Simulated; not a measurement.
# BaIn₂Te₄: crystal structure

BaIn₂Te₄, orthorhombic, space group Cccm (No. 66), a = 7.028 Å, b = 11.793 Å and c = 11.908 Å. Cell and atoms were relaxed with LDA.

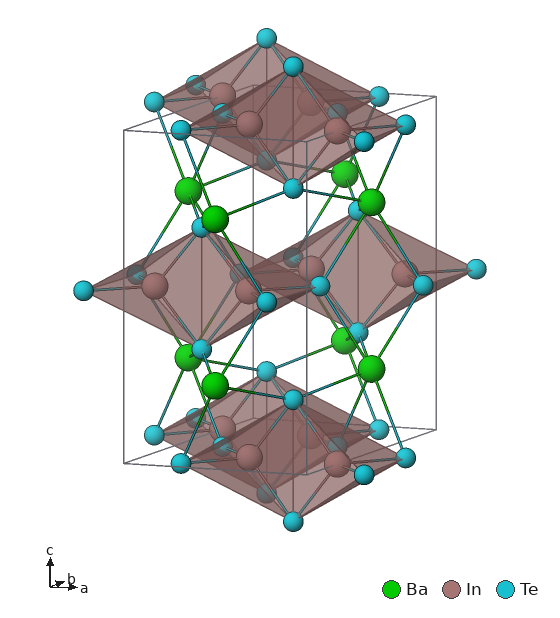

The In atoms sit inside the shaded polyhedra. The frame is the conventional cell. Atoms beyond the cell are drawn where they complete the neighbours of those inside.

Each Ba has eight Te neighbours, 3.49–3.52 Å away. Each In has four Te neighbours, 2.76–2.82 Å away, at the corners of a distorted tetrahedron. The InTe₄ tetrahedra share edges with one another. Each Te is bound to two Ba and two In. Taken together, the bonds run through the whole crystal in three dimensions.

The conventional cell holds 4 formula units in 986.9 Å³, which makes a density of 5.91 g/cm³. The run says nothing on whether this crystal structure is the stable one.

Cost of the run (cell relaxation, LDA, BaIn2Te4, 14 atoms, k-mesh 5×5×3, cutoff 420 eV): 1.8 min of wall time on 4 threads of Arm Neoverse V1, shared host.
